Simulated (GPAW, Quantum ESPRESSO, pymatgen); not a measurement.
# Which functional reproduces the cell of Cs2SnI6?, part 2 of 2

The experiment: a structure determination of Cs2SnI6 (doi:10.1021/ic401215x, 2013; from the Crystallography Open Database) gives coordinates of symmetry Fm-3m and, in the standard setting, a = 11.6276 Å, at 293 K. No second independent entry passed a screen for date, conditions and known doubts. An edge of 11.6416 Å at 300 K is reported in pmc:9919842. The calculations give a static lattice, without the thermal and zero-point expansion that the measured cell holds, so a cell somewhat smaller than measured can be the better one. The base settings aren't converged: a higher cutoff moves the PBE volume by -1.5 %. How near does each level of theory come, and at what cost?

Plane-wave DFT relaxations.

So far, conv a (Å): step 2 (PBE, the base run (Quantum ESPRESSO, GBRV 1.5 ultrasoft)) 12.0; step 3 (PBEsol) 11.5; step 4 (LDA) 11.3.

**5. rVV10**

Level of this step: DFT, rVV10, plane waves, GBRV 1.5 ultrasoft potentials, scalar-relativistic, no spin, cell and ions relaxed at zero pressure, no thermal or zero-point expansion (Quantum ESPRESSO).

rVV10 joins a stiff exchange to a nonlocal correlation term; it runs on the PBE potentials.

pw.in reads:

```
&control
  calculation = 'vc-relax'
  pseudo_dir = './'
  outdir = './tmp'
  disk_io = 'none'
  tstress = .true.
  tprnfor = .true.
  forc_conv_thr = 3.89e-04
  etot_conv_thr = 1.0e-4
  nstep = 60
/
&system
  ibrav = 0
  nat = 9
  ntyp = 3
  ecutwfc = 40
  ecutrho = 240
  occupations = 'smearing'
  smearing = 'fd'
  degauss = 0.00367
  input_dft = 'rvv10'
/
&electrons
  conv_thr = 4.5e-08
  mixing_beta = 0.4
  electron_maxstep = 120
/
&ions
/
&cell
  press_conv_thr = 0.15
/
ATOMIC_SPECIES
  Cs 132.905 cs_pbe_v1.uspp.F.UPF
  Sn 118.710 sn_pbe_v1.4.uspp.F.UPF
  I 126.904 i_pbe_v1.uspp.F.UPF
CELL_PARAMETERS angstrom
  0.00000000 5.81380000 5.81380000
  5.81380000 0.00000000 5.81380000
  5.81380000 5.81380000 0.00000000
ATOMIC_POSITIONS crystal
  Cs 0.25000000 0.25000000 0.25000000
  Cs 0.75000000 0.75000000 0.75000000
  Sn 0.00000000 0.00000000 0.00000000
  I 0.75464000 0.24536000 0.24536000
  I 0.24536000 0.75464000 0.24536000
  I 0.24536000 0.75464000 0.75464000
  I 0.75464000 0.24536000 0.75464000
  I 0.24536000 0.24536000 0.75464000
  I 0.75464000 0.75464000 0.24536000
K_POINTS automatic
  4 4 4 0 0 0
```

On the command line:

```
$ OMP_NUM_THREADS=1 mpirun -n 4 pw.x -nk 4 -in pw.in > pw.x.log
```

The program printed:

```text
[banner, memory and clock lines left out]
Program PWSCF v.7.5 starts

          URL

     IMPORTANT: XC functional enforced from input :
     Exchange-correlation= RVV10
                           (   1   4  13   4  26   0   0)
     Any further DFT definition will be discarded
     Please, verify this is what you really want

     Message from routine setup:
     using ibrav=0 with symmetry is DISCOURAGED, use correct ibrav instead

     G-vector sticks info
[...]
Total force =     0.000406     Total SCF correction =     0.000002

     Computing stress (Cartesian axis) and pressure

          total   stress  (Ry/bohr**3)                   (kbar)     P=       -0.01
[...]
0.00000000  -0.00000006   0.00000000            0.00       -0.01        0.00
   0.00000000   0.00000000  -0.00000006            0.00        0.00       -0.01

     Message from routine punch:
     Nothing written, as per user request (disk_io='none')

     [... timings left out ...]
[key lines of the parts left out:]
!    total energy              =    -681.61700274 Ry
the Fermi energy is     3.5809 ev
convergence has been achieved in  11 iterations
```

Elapsed: 9.2 min, on 4 MPI ranks of Arm Neoverse V1, shared host; peak memory 2.1 GiB; 37 min of CPU time.

Conventional cell: a = 11.6166 Å (-0.09 %); volume 43.545 Å³ an atom.

rVV10: volume error -0.3 %, against +10.4 % for PBE; the edges move by 3.34 % at most.

**6. rev-vdW-DF2**

rev-vdW-DF2 pairs the second vdW-DF kernel with a softer exchange; it runs on the PBE potentials.

Changes to pw.in since step 5:

```diff
@@ -20,3 +20,3 @@
   degauss = 0.00367
-  input_dft = 'rvv10'
+  input_dft = 'vdw-df2-b86r'
 /
```

The program printed:

```text
[banner, memory and clock lines left out]
Program PWSCF v.7.5 starts

          URL

     IMPORTANT: XC functional enforced from input :
     Exchange-correlation= VDW-DF2-B86R
                           (   1   4  26   0   2   0   0)
     Any further DFT definition will be discarded
     Please, verify this is what you really want

     Message from routine setup:
     using ibrav=0 with symmetry is DISCOURAGED, use correct ibrav instead

[...]
0.00000000   0.00000000  -0.00000017            0.00        0.00       -0.02

     Message from routine punch:
     Nothing written, as per user request (disk_io='none')

     [... timings left out ...]
Note: The following floating-point exceptions are signalling: IEEE_UNDERFLOW_FLAG
Note: The following floating-point exceptions are signalling: IEEE_UNDERFLOW_FLAG
Note: The following floating-point exceptions are signalling: IEEE_UNDERFLOW_FLAG
Note: The following floating-point exceptions are signalling: IEEE_UNDERFLOW_FLAG
[key lines of the parts left out:]
!    total energy              =    -679.39889381 Ry
the Fermi energy is     3.3687 ev
convergence has been achieved in  11 iterations
```

Run time: 9.1 min. Hardware: 4 MPI ranks; peak memory 2.1 GiB.

Conventional cell: a = 11.6496 Å (+0.19 %); volume 43.917 Å³ an atom.

rev-vdW-DF2: volume error +0.6 %, against +10.4 % for PBE; the edges move by 3.06 % at most.

**7. LDA (GPAW)**

Another program, GPAW, with other potentials tests how much of the LDA result belongs to the implementation.

run.py reads:

```python
from ase import Atoms
from ase.constraints import FixSymmetry
from ase.filters import FrechetCellFilter
from ase.optimize import BFGS
from ase.parallel import parprint
from gpaw import GPAW, PW, FermiDirac

atoms = Atoms(["Cs", "Cs", "Sn", "I", "I", "I", "I", "I", "I"],
              cell=[[0.0, 5.8138, 5.8138], [5.8138, 0.0, 5.8138], [5.8138, 5.8138, 0.0]],
              scaled_positions=[[0.25, 0.25, 0.25], [0.75, 0.75, 0.75], [0.0, 0.0, 0.0], [0.75464, 0.24536, 0.24536], [0.24536, 0.75464, 0.24536], [0.24536, 0.75464, 0.75464], [0.75464, 0.24536, 0.75464], [0.24536, 0.24536, 0.75464], [0.75464, 0.75464, 0.24536]],
              pbc=True)
atoms.calc = GPAW(mode=PW(700), xc="LDA", kpts={"size": (4, 4, 4), "gamma": True},
                  occupations=FermiDirac(0.05), convergence={"density": 1e-6}, maxiter=150, txt="gpaw.txt")
atoms.set_constraint(FixSymmetry(atoms))
opt = BFGS(FrechetCellFilter(atoms), trajectory="relax.traj")
done = opt.run(fmax=0.01, steps=60)
parprint("converged:", done)
parprint("cell:", atoms.cell.cellpar().round(5))
parprint("pressure (GPa): %.3f" % (-atoms.get_stress()[:3].mean() * 160.21766))
```

On the command line:

```
$ OMP_NUM_THREADS=1 mpirun -n 4 gpaw python run.py > run.log
```

The program printed:

```text
Step     Time          Energy          fmax
BFGS:    0 --:--:--      -26.897158        0.251361
BFGS:    1 --:--:--      -26.900521        0.249475
BFGS:    2 --:--:--      -27.021124        0.102404
[...]
BFGS:    6 --:--:--      -27.029097        0.018289
BFGS:    7 --:--:--      -27.029292        0.004603
converged: True
cell: [ 7.98709  7.98709  7.98709 60.      60.      60.     ]
pressure (GPa): -0.018
```

Conventional cell: a = 11.2955 Å (-2.86 %); volume 40.032 Å³ an atom.

LDA (GPAW): volume error -8.3 %, against -9.3 % for LDA; the edges move by 0.34 % at most; the base run's own cutoff isn't converged, which accounts for part at most of it.

**8. PBE-D3(BJ)**

A dispersion term is added to PBE, to see how much it pulls the cell in.

Changes to pw.in since step 6:

```diff
@@ -20,3 +20,5 @@
   degauss = 0.00367
-  input_dft = 'vdw-df2-b86r'
+  vdw_corr = 'dft-d3'
+  dftd3_version = 4
+  dftd3_threebody = .false.
 /
```

On the command line:

```
$ OMP_NUM_THREADS=1 mpirun -n 4 pw.x -nk 4 -in pw.in > pw.x.log
```

The program printed:

```text
[banner, memory and clock lines left out]
Program PWSCF v.7.5 starts

          URL

     Message from routine setup:
     using ibrav=0 with symmetry is DISCOURAGED, use correct ibrav instead

     G-vector sticks info

     bravais-lattice index     =            0
     lattice parameter (alat)  =      15.5372  a.u.
     unit-cell volume          =    2652.2036 (a.u.)^3
     number of atoms/cell      =            9
[...]
0.00000000  -0.00000000  -0.00000026            0.00       -0.00       -0.04

     Message from routine punch:
     Nothing written, as per user request (disk_io='none')

     [... timings left out ...]
Note: The following floating-point exceptions are signalling: IEEE_UNDERFLOW_FLAG
Note: The following floating-point exceptions are signalling: IEEE_UNDERFLOW_FLAG
Note: The following floating-point exceptions are signalling: IEEE_UNDERFLOW_FLAG
Note: The following floating-point exceptions are signalling: IEEE_UNDERFLOW_FLAG
[key lines of the parts left out:]
!    total energy              =    -680.06328207 Ry
the Fermi energy is     3.5384 ev
convergence has been achieved in  11 iterations
```

It took 6.1 min on 4 MPI ranks; peak memory 1.4 GiB.

Conventional cell: a = 11.6261 Å (-0.01 %); volume 43.652 Å³ an atom.

PBE-D3(BJ): volume error 0.0 %, against +10.4 % for PBE; the edges move by 3.26 % at most.

**9. Side by side**

| run | Δa (%) | ΔV (%) | largest atom shift from the start (Å) | wall time |
| --- | --- | --- | --- | --- |
| PBE | +3.35 | +10.4 | 0.037 | 7.4 min |
| PBEsol | -0.80 | -2.4 | 0.043 | 6.1 min |
| LDA | -3.18 | -9.3 | 0.085 | 5.5 min |
| rVV10 | -0.09 | -0.3 | 0.084 | 9.2 min |
| rev-vdW-DF2 | +0.19 | +0.6 | 0.046 | 9.1 min |
| LDA (GPAW) | -2.86 | -8.3 | 0.077 | – |
| PBE-D3(BJ) | -0.01 | 0.0 | 0.044 | 6.1 min |

Shifts are changes of fractional coordinates times the final cell. Quantum ESPRESSO times are on 4 MPI ranks of Arm Neoverse V1, shared host.

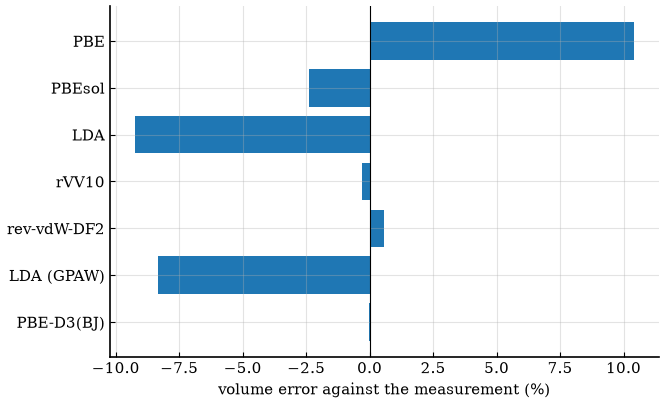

Volume error of each run; bars to the left are cells smaller than measured.

**10. Summary of results**

```
measured volume                            : 43.668 Å³ an atom
range over the levels shown, base settings : -9.3 to +10.4 %
a, PBE-D3(BJ)                              : 11.6261 Å (measured 11.6276 Å)
```

Among the levels shown here at base settings, second runs of a level in another program or with other potentials apart, nearest the measured volume is PBE-D3(BJ) (0.0 %) and furthest PBE (+10.4 %). Thermal and zero-point motion add to the measured volume, from a few tenths of a percent in stiff or open networks to a few percent in soft salts, soft metals and crystals of the lightest elements, and a static lattice lacks it, so the fair target lies somewhat below the measured value, by an amount that wasn't calculated. The order among levels that lie close together is therefore not settled, and convergence was looked at for the base level at most. LDA and PBE bracket the measured volume, as they mostly do. Dispersion changes the volume by -10.4 points in PBE-D3(BJ). LDA (GPAW) lands +0.9 points from the LDA run in Quantum ESPRESSO; the base run's own cutoff isn't converged, which accounts for part at most of it. A further PBE run with a higher cutoff moved an edge by 0.51 % and the volume by -1.5 %, so the base settings aren't converged to better than that, and agreement or rank within it isn't safe. No run shown here has spin-orbit coupling, which can matter for elements this heavy. Among the Quantum ESPRESSO levels shown, wall times run from 5.5 min (LDA) to 9.2 min (rVV10); they depend on the number of relaxation steps and on a shared host as well as on the functional. The series held 12 more runs that this account leaves out, of which 2 used unsound settings on purpose and 1 other didn't finish. Further levels at base settings are among them, so «nearest», «furthest» and the ranges hold for the levels shown alone.

[Logs are printed without paths, hosts, clocks, repeated set-up lines and the standing remarks that a program may print on its own settings, such as how far it seeks lower states.]

[Hosts, paths, dates, database ids (printed as entryN), source tags and the programs' standing remarks are cut or masked in the printed files.]

[Quantum ESPRESSO's closing line is left out.]
